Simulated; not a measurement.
# Charge state −1 of N_O in MgO (Fm-3m)

Aim: the structure, spin and electronic states of N_O in MgO (Fm-3m) with charge −1. The model is a cell of 54 host atoms with 1 O taken out and 1 N put in.

Calculated with an electronic-structure code; plane-wave PAW DFT, r2SCAN; relaxation and single points of a defect supercell at fixed charge in a uniform background.

### Step 1. The structure

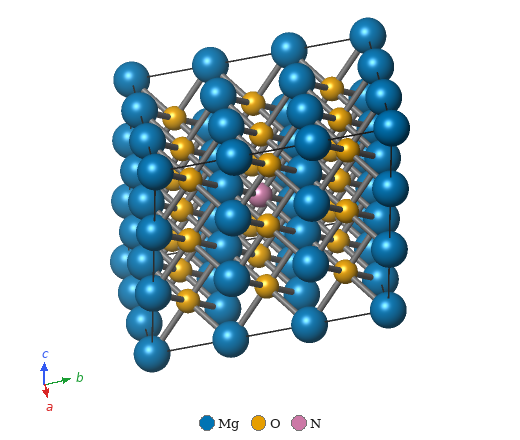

Start, viewed slightly off an axis; magnesium blue, oxygen orange, nitrogen pink. Bonds to atoms that aren't drawn are left out. Some periodic images of atoms are drawn too.

The cell holds 54 atoms: 27 Mg, 26 O and 1 N. Its edges and angles: a = 8.919 Å, b = 8.919 Å, c = 8.919 Å, α = 60.0°, β = 60.0°, γ = 60.0°. It derives from MgO (space group Fm-3m). Nearest the centre at fractional (0.500, 0.500, 0.500): N28 at 0.00 Å, Mg47 at 2.10 Å, Mg51 at 2.10 Å, Mg35 at 2.10 Å, Mg45 at 2.10 Å, Mg29 at 2.10 Å, Mg33 at 2.10 Å, O26 at 2.97 Å. The cell carries charge −1.

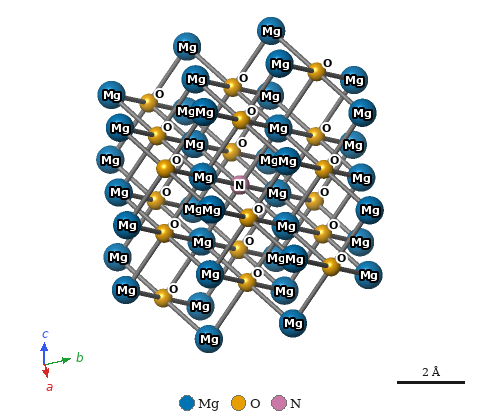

The atoms within 5 Å of the centre.

Coordinates:

```xyz
54
Lattice="0.0000 6.3066 6.3066 6.3066 0.0000 6.3066 6.3066 6.3066 0.0000" Properties=species:S:1:pos:R:3 pbc="T T T"
Mg    0.0000    0.0000    0.0000
O     2.1022    2.1022    2.1022
Mg    2.1022    2.1022    0.0000
O     4.2044    4.2044    2.1022
Mg    4.2044    4.2044    0.0000
O     6.3066    6.3066    2.1022
Mg    2.1022    0.0000    2.1022
O     4.2044    2.1022    4.2044
Mg    4.2044    2.1022    2.1022
O     6.3066    4.2044    4.2044
Mg    6.3066    4.2044    2.1022
O     8.4088    6.3066    4.2044
Mg    4.2044    0.0000    4.2044
O     6.3066    2.1022    6.3066
Mg    6.3066    2.1022    4.2044
O     8.4088    4.2044    6.3066
Mg    8.4088    4.2044    4.2044
O    10.5110    6.3066    6.3066
Mg    0.0000    2.1022    2.1022
O     2.1022    4.2044    4.2044
Mg    2.1022    4.2044    2.1022
O     4.2044    6.3066    4.2044
Mg    4.2044    6.3066    2.1022
O     6.3066    8.4088    4.2044
Mg    2.1022    2.1022    4.2044
O     4.2044    4.2044    6.3066
Mg    4.2044    4.2044    4.2044
N     6.3066    6.3066    6.3066
Mg    6.3066    6.3066    4.2044
O     8.4088    8.4088    6.3066
Mg    4.2044    2.1022    6.3066
O     6.3066    4.2044    8.4088
Mg    6.3066    4.2044    6.3066
O     8.4088    6.3066    8.4088
Mg    8.4088    6.3066    6.3066
O    10.5110    8.4088    8.4088
Mg    0.0000    4.2044    4.2044
O     2.1022    6.3066    6.3066
Mg    2.1022    6.3066    4.2044
O     4.2044    8.4088    6.3066
Mg    4.2044    8.4088    4.2044
O     6.3066   10.5110    6.3066
Mg    2.1022    4.2044    6.3066
O     4.2044    6.3066    8.4088
Mg    4.2044    6.3066    6.3066
O     6.3066    8.4088    8.4088
Mg    6.3066    8.4088    6.3066
O     8.4088   10.5110    8.4088
Mg    4.2044    4.2044    8.4088
O     6.3066    6.3066   10.5110
Mg    6.3066    6.3066    8.4088
O     8.4088    8.4088   10.5110
Mg    8.4088    8.4088    8.4088
O    10.5110   10.5110   10.5110
```

The host's dielectric constants go in as inputs: 3.23 for the electrons alone, 10.09 with the ions, from a response run on this crystal (DFPT, PBEsol) at that run's own cell.

The cell's shortest repeat is 8.9 Å.

### Step 2. Relaxing the atoms, r2SCAN

Each atom starts 0.05 Å or so off its site in a random direction: a symmetric start keeps its symmetry, and would miss off-centre moves and Jahn–Teller distortions. Forces are taken at one point at (¼, ¼, ¼). The cell holds 1 electron more than the neutral one, with a uniform background that keeps it neutral on the whole.

Contents of qm1.relax/input.yaml:

```yaml
crystal:
  lattice:
    - [0.0, 2.10219755, 2.10219755]
    - [2.10219755, 0.0, 2.10219755]
    - [2.10219755, 2.10219755, 0.0]
  atoms:
    - { symbol: Mg, position: [0.0, 0.0, 0.0] }
    - { symbol: O, position: [0.5, 0.5, 0.5] }
  supercell: [3, 3, 3]
  defects: [{ substitution: { at: 27, symbol: "N" } }]
total_charge: -1
basis:
  ecutwfc: 500
  xc_grid: 2
hamiltonian:
  xc: r2scan
kpoints:
  mp_grid: { grid: [1, 1, 1], shift: [0.25, 0.25, 0.25] }
scf:
  occupations: { method: fixed }
  max_iter: 100
output:
  forces: true
  charged_corrections: { epsilon: 3.23, static_epsilon: 10.09 }
relax:
  f_tol: 0.02
  max_steps: 80
  random_displacement: { amplitude: 0.05, seed: 7894 }
checkpoint:
  write: "../qm1.relax.run"
  compress: false
  write_wavefunctions: true
  write_every: 100000
```

Started as:

```
dft run input.yaml --threads 4 --pin off --max-ram 7536MiB --backend cpu --events-out ev --progress --plain --runs-dir out
```

Numbers of over 12 decimals in the logs are rounded to 6 here.

The program printed:

```text
[... repeated set-up lines and file paths are left out, and long positions are rounded to six places ...]
Engine: dft, aarch64-unknown-linux-gnu
Pseudopotentials: kind: paw
Pseudopotential: Mg, paw, valence charge 10, recommended cutoff 500 eV (meta_gga), Mg.paw
Pseudopotential: O, paw, valence charge 6, recommended cutoff 500 eV (meta_gga), O.paw
Pseudopotential: N, paw, valence charge 5, recommended cutoff 500 eV (meta_gga), N.paw
Functional definition: r2SCAN
  parameter k0 = 0.174
  parameter k1 = 0.065
  parameter a1 = 4.9479
  exchange = r2scan_x(k0 = k0, k1 = k1, a1 = a1)
  correlation = r2scan_c
Crystal: 54 atoms, lattice volume = 501.666 Å³
Basis set: ecut = 500 eV, 12675 PW (Γ), exchange–correlation on 144×144×144 points (8 copies of the dense FFT grid, shifted against one another)
Bands: 270, of which v1, the nominal top of the filled ones, is band 216 counted from 1 (215 counted from 0)
Symmetry: 1 space group operations
k-points: 1
Non-local potential: Mg, projectors of the file, l = 0: 3, l = 1: 2, l = 2: 1
Non-local potential: O, projectors of the file, l = 0: 2, l = 1: 2, l = 2: 1
Non-local potential: N, projectors of the file, l = 0: 2, l = 1: 2, l = 2: 1
PAW form: soft (Blöchl's): semilocal exchange-correlation on the pseudo side does not see the compensation charge
PAW frozen core: Mg, regenerated for the run's functional (the file was generated under x = pbe(κ = 0.804, μ = 0.219515), c = pbe(β = 0.066725))
PAW frozen core: O, regenerated for the run's functional (the file was generated under x = pbe(κ = 0.804, μ = 0.219515), c = pbe(β = 0.066725))
PAW frozen core: N, regenerated for the run's functional (the file was generated under x = pbe(κ = 0.804, μ = 0.219515), c = pbe(β = 0.066725))
PAW one-centre angular grid: Mg, 302 points (default); XC on 224 Gauss nodes
PAW one-centre angular grid: O, 302 points (default); XC on 160 Gauss nodes
PAW one-centre angular grid: N, 302 points (default); XC on 160 Gauss nodes
Initial density: superposition of atomic densities (neutral atoms scaled as one to the charged cell's electrons: chi_scale 0, normalization atom), corrected by the library's trained network
Initial wavefunctions: pseudopotential atomic-orbital guess
Functional: x = r2scan, c = r2scan; τ floored in thin density (d = 2e-4 eV/Å³)
SCF iter   1: F=—  HF=-67253.888925 eV  |F-HF|=—  |Δ(HF+E_count)|=         —  Δρ=8.45e-3  dr2=4.46e-1  dr2_τ=2.16e0  ethr=1.77e-3  ⟨swp⟩=5.0  Hψ=786  notcnv=0  defer=52
preconditioner: auto → Resta (q_TF=auto, 2.661 Å⁻¹)  ε∞=2.9  [insulator: Δε(μ)=4.073 eV  Ē_g=17.494 eV  n_scr=168 (ndim 8)  ℏωp=24.4 eV  f_vac=0.000  ε∞_Penn≈2.9]
SCF iter   2: F=—  HF=-67256.295443 eV  |F-HF|=—  |Δ(HF+E_count)|=    2.41e0  Δρ=5.69e-3  dr2=1.49e-1  dr2_τ=6.64e-3  ethr=1.03e-4  ⟨swp⟩=4.0  Hψ=512  notcnv=0  defer=52
SCF iter   3: F=—  HF=-67256.272539 eV  |F-HF|=—  |Δ(HF+E_count)|=   2.29e-2  Δρ=1.88e-3  dr2=1.10e-2  dr2_τ=2.17e-3  ethr=3.44e-5  ⟨swp⟩=2.0  Hψ=309  notcnv=0  defer=52
SCF iter   4: F=—  HF=-67256.271785 eV  |F-HF|=—  |Δ(HF+E_count)|=   7.55e-4  Δρ=7.45e-4  dr2=2.15e-3  dr2_τ=5.24e-4  ethr=2.55e-6  ⟨swp⟩=2.0  Hψ=335  notcnv=0  defer=52
SCF iter   5: F=—  HF=-67256.272050 eV  |F-HF|=—  |Δ(HF+E_count)|=   2.65e-4  Δρ=1.75e-4  dr2=8.36e-5  dr2_τ=9.58e-6  ethr=4.97e-7  ⟨swp⟩=2.0  Hψ=395  notcnv=0  defer=52
SCF iter   6: F=—  HF=-67256.272097 eV  |F-HF|=—  |Δ(HF+E_count)|=   4.62e-5  Δρ=4.91e-5  dr2=1.03e-5  dr2_τ=1.19e-6  ethr=2.31e-9  ⟨swp⟩=4.0  Hψ=830  notcnv=0
SCF iter   7: F=-67256.272096 eV  HF=-67256.272096 eV  |F-HF|=5.37e-8  |Δ(HF+E_count)|=   2.95e-7  Δρ=1.28e-5  dr2=5.07e-7  dr2_τ=1.03e-7  ethr=2.31e-9  ⟨swp⟩=4.0  Hψ=788  notcnv=0
SCF 1 converged in 7 iterations: F = -67256.272096 eV  dr2 = 5.07e-7
  greatest PAW one-centre occupation: 1.000 electrons in one spin orbital (limit 2), on the Mg atom at site 22 (counted from 0), in its partial waves of l = 0
relax step   1: F+E_penalty+E_count = -67256.27209622 eV  Δ(F+E_penalty+E_count) = +0.000e0 eV  max|allowed force component| = 1.442e0 eV/Å  Δτ_max = 0.0000 Å  (7 SCF iters, dr2 threshold 1.00e-5 eV, accepted)
[... the SCF cycles and remarks between the steps are left out from here to the last step ...]
relax step   2: F+E_penalty+E_count = -67257.02853233 eV  Δ(F+E_penalty+E_count) = -7.564e-1 eV  max|allowed force component| = 6.263e-1 eV/Å  Δτ_max = 0.0570 Å  (6 SCF iters, dr2 threshold 1.00e-4 eV, accepted)
relax step   3: F+E_penalty+E_count = -67257.34637343 eV  Δ(F+E_penalty+E_count) = -3.178e-1 eV  max|allowed force component| = 1.186e-2 eV/Å  Δτ_max = 0.0524 Å  (6 SCF iters, dr2 threshold 2.45e-5 eV, accepted)
iter 1 solved again at ethr=4.01e-10 eV; its pass at ethr=3.10e-3 eV (dr2=1.73e-6 eV) is discarded
SCF iter   1: F=—  HF=-67257.346374 eV  |F-HF|=—  |Δ(HF+E_count)|=         —  Δρ=2.47e-5  dr2=1.74e-6  dr2_τ=3.07e-7  ethr=4.01e-10  ⟨swp⟩=1.0  Hψ=656  notcnv=0  defer=45
SCF iter   2: F=—  HF=-67257.346374 eV  |F-HF|=—  |Δ(HF+E_count)|=   1.77e-7  Δρ=9.48e-6  dr2=2.03e-7  dr2_τ=5.31e-8  ethr=4.01e-10  ⟨swp⟩=2.0  Hψ=331  notcnv=0  defer=45
SCF iter   3: F=-67257.346374 eV  HF=-67257.346374 eV  |F-HF|=4.57e-8  |Δ(HF+E_count)|=   1.54e-7  Δρ=4.28e-6  dr2=4.86e-8  dr2_τ=5.94e-9  ethr=2.31e-11  ⟨swp⟩=3.0  Hψ=706  notcnv=0
SCF 4 converged in 3 iterations: F = -67257.346374 eV  dr2 = 4.86e-8
relax step   4: F+E_penalty+E_count = -67257.34637417 eV  Δ(F+E_penalty+E_count) = -7.368e-7 eV  max|allowed force component| = 1.183e-2 eV/Å  Δτ_max = 0.0000 Å  (3 SCF iters, accepted)
NSCF: frozen V_eff on 1 k-points
the band table was solved once a step of the walk had ended and its energy, with any forces and stress, was formed, with the checks that follow a solve (1101 applications of the Hamiltonian). They found nothing against the state; [...]
iter 1 solved again at ethr=1.12e-11 eV; its pass at ethr=3.10e-3 eV (dr2=4.86e-8 eV) is discarded
SCF iter   1: F=—  HF=-67257.346374 eV  |F-HF|=—  |Δ(HF+E_count)|=         —  Δρ=4.28e-6  dr2=4.86e-8  dr2_τ=5.94e-9  ethr=1.12e-11  ⟨swp⟩=1.0  Hψ=746  notcnv=0
SCF iter   2: F=-67257.346374 eV  HF=-67257.346374 eV  |F-HF|=1.73e-8  |Δ(HF+E_count)|=   3.44e-8  Δρ=2.44e-6  dr2=1.77e-8  dr2_τ=1.47e-9  ethr=1.12e-11  ⟨swp⟩=3.0  Hψ=598  notcnv=0
SCF 5 converged in 2 iterations: F = -67257.346374 eV  dr2 = 1.77e-8
NSCF: frozen V_eff on 1 k-points
the band table was solved once a step of the walk had ended and its energy, with any forces and stress, was formed, with the checks that follow a solve (791 applications of the Hamiltonian). They found nothing against the state; [...]
SCF converged after 2 iterations
Free energy (F): -67257.346374 eV
Harris-Foulkes:  -67257.346374 eV  (|F-HF|=1.73e-8)
Internal energy: -67257.346374 eV  (E = F + TS)
E sigma→0 (E₀):  -67257.346374 eV
Fermi energy:    9.341809 eV
--- Per-component energies (eV) ---
  E_band       = -8378.552374
  E_kinetic    = 6907.891526
  E_local      = -43150.707003  (includes V_loc(G=0)·N_el)
  E_nonlocal   = 3849.007412
  E_hartree    = 14951.455844
  E_xc         = -2785.682664
  E_vxc        = -4018.330652  (∫ρ·V_xc dr)
  E_paw        = -12280.717004  (= ΣΔE_a)
  E_vpaw       = -2128.130395  (= ΣTr[D̂ρ^β])
  E_aug_tail   = 0.026902  (compensation charges beyond the density's cutoff)
  E_vtau       = 258.777866  (kinetic-family band-sum trace: ∫τ·v_τ [+ j·A + Jᵃ·Aᵃ] dr)
  E_ewald      = -34747.053739
  E_core_change = -1.567649  (= ΣΔE_core)
  E_smearing   = -0.000000  (= −TS)
  E_closure    = -0.000000  (closes the sum)
  E_deformation_potential = -18.473802  (in the stress; not in F)
  Σ components = -67257.346374   (vs F -67257.346374, Δ=0.00e0)
--- Forces (eV/Å), atoms counted from 1 ---
  atom   1  Mg     0.00227825     0.00245413    -0.00260040
  atom   2  O      0.00087301    -0.00304501     0.00047796
  [... 25 atoms left out ...]
  atom  28  N     -0.00185136     0.00414392     0.00440843
  atom  29  Mg     0.00214602    -0.00063133     0.00438496
  [... 3 atoms left out ...]
  atom  33  Mg     0.00115404     0.00398018    -0.00210469
  [... 1 atom left out ...]
  atom  35  Mg    -0.00758199    -0.00757181     0.00168661
  [... 4 atoms left out ...]
  atom  40  O     -0.01104220    -0.00331116    -0.00194842
  [... 3 atoms left out ...]
  atom  44  O     -0.00236799     0.00208450     0.00230362
  atom  45  Mg     0.00117478     0.00768337    -0.00219275
  atom  46  O     -0.00049323     0.00228540     0.00109686
  atom  47  Mg     0.00244230    -0.00341872    -0.00368308
  [... 3 atoms left out ...]
  atom  51  Mg    -0.00552889    -0.00131398    -0.01207372
  [... 3 atoms left out ...]
  max |Σ_I F_I| component: 1.39e-2 eV/Å
--- Charged-cell corrections in eV (Makov–Payne, q = -1.000 e, ε = 10.090) ---
  F (periodic)     = -67257.346374  (uncorrected; the corrections below are reported, never added to it)
  E_corr1          = +0.259377  (monopole, q²α_M/2εL)
  F Makov-Payne    = -67257.086997  (F + E_corr1; no measured alignment; for a localised charge, not one spread in a band: unchecked)
  no potential alignment in this run, which stands beside a crystal: run the host's input off dft write-host-input, and read the two finished runs by dft place-levels (neither reads a slab, a wire or a sheet, whose cell leaves a vacuum)
--- Band table (eV) ---
  k-point 0: bands = ["-67.3155", "-67.2817", "-67.2810", "-67.2794", [... 262 left out ...] "21.3879", "21.4391", "21.4878", "21.5816"]
--- Relaxed structure (4 steps of the walk, 4 accepted, 0 SCFs on fresh bases) ---
  F+E_penalty+E_count = -67257.34637417 eV   max|allowed force component| = 1.183e-2 eV/Å
  atoms:
    - { symbol: Mg, position: [-2.1544941871541557e-5, 0.000517, -0.000506] }
    - { symbol: O, position: [0.166696, 0.167236, 0.166328] }
    [... 25 atoms left out ...]
    - { symbol: N, position: [0.499918, 0.500564, 0.499518] }
    - { symbol: Mg, position: [0.337415, 0.337871, 0.662214] }
    [... 3 atoms left out ...]
    - { symbol: Mg, position: [0.337362, 0.663234, 0.336919] }
    [... 1 atom left out ...]
    - { symbol: Mg, position: [0.337325, 0.663030, 0.662248] }
    [... 4 atoms left out ...]
    - { symbol: O, position: [0.837452, 0.163109, 0.499590] }
    [... 3 atoms left out ...]
    - { symbol: O, position: [0.837454, 0.500549, 0.161980] }
    - { symbol: Mg, position: [0.662571, 0.338079, 0.336846] }
    - { symbol: O, position: [0.837490, 0.500567, 0.499518] }
    - { symbol: Mg, position: [0.662605, 0.337887, 0.662050] }
    [... 3 atoms left out ...]
    - { symbol: Mg, position: [0.662542, 0.663246, 0.336872] }
    [... 3 atoms left out ...]
```

The job ended after 52 s (4 threads of Arm Neoverse V1, shared host; peak memory 1.4 GiB; 3.3 min of CPU time).

The steps of the relaxation:

```csv
step,energy less that of the first step (eV),largest force component (eV/Å)
1,0.0000,1.4425
2,-0.7564,0.6263
3,-1.0743,0.0119
4,-1.0743,0.0118
```

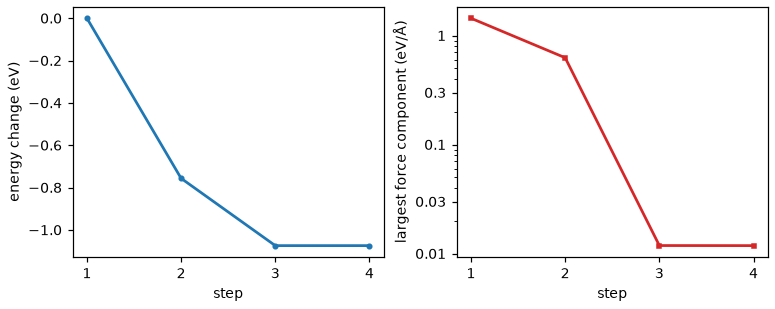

Energy and largest force along the relaxation.

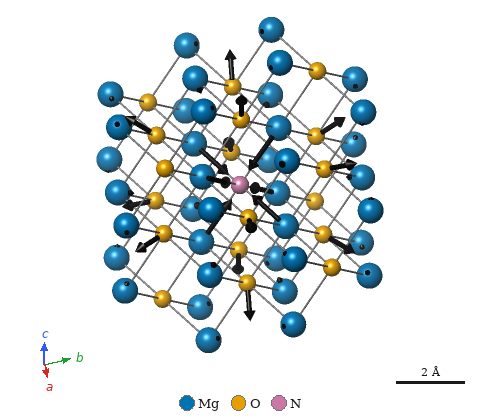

Displacements in the relaxation from the typed sites near the centre, exaggerated, the mean shift taken out; the longest in the cell stands for 0.05 Å.

The atoms that moved most (Å, from the sites as typed, ahead of the random displacement, the mean shift of all atoms taken out):

```csv
atom,dx,dy,dz,length
Mg45,0.052,-0.001,0.001,0.052
Mg47,-0.001,-0.052,0.000,0.052
Mg29,0.000,0.001,0.051,0.051
Mg33,0.001,0.051,0.001,0.051
Mg35,-0.051,0.000,-0.001,0.051
Mg51,0.000,-0.001,-0.051,0.051
O22,-0.027,0.000,-0.027,0.038
O16,0.026,-0.027,0.000,0.038
```

The largest force component ends at 0.0118 eV/Å, within the tolerance of 0.02 eV/Å. The energy fell by 1.07 eV, counted from the randomly displaced start.

Neighbours of N28 at the end:

```csv
atom,distance (Å)
Mg33,2.051
Mg45,2.051
Mg29,2.051
Mg35,2.051
Mg47,2.051
Mg51,2.052
O12,3.010
O10,3.010
O34,3.010
O32,3.010
O40,3.010
O16,3.010
O30,3.010
O26,3.010
O24,3.010
O44,3.010
```

[end of part 1 of 2]

[Logs are printed without paths, hosts, clocks, repeated set-up lines and the standing remarks that a program may print on its own settings, such as how far it seeks lower states.]

[Hosts, paths, dates, database ids (printed as entryN), source tags and the programs' standing remarks are cut or masked in the printed files.]

[A defect's name tells the site on which it was built; relaxed atoms can leave that site.]

[For some hosts the program warned that the k-mesh of the response run may be too coarse for force constants and the static dielectric constant; such warnings are not shown here.]
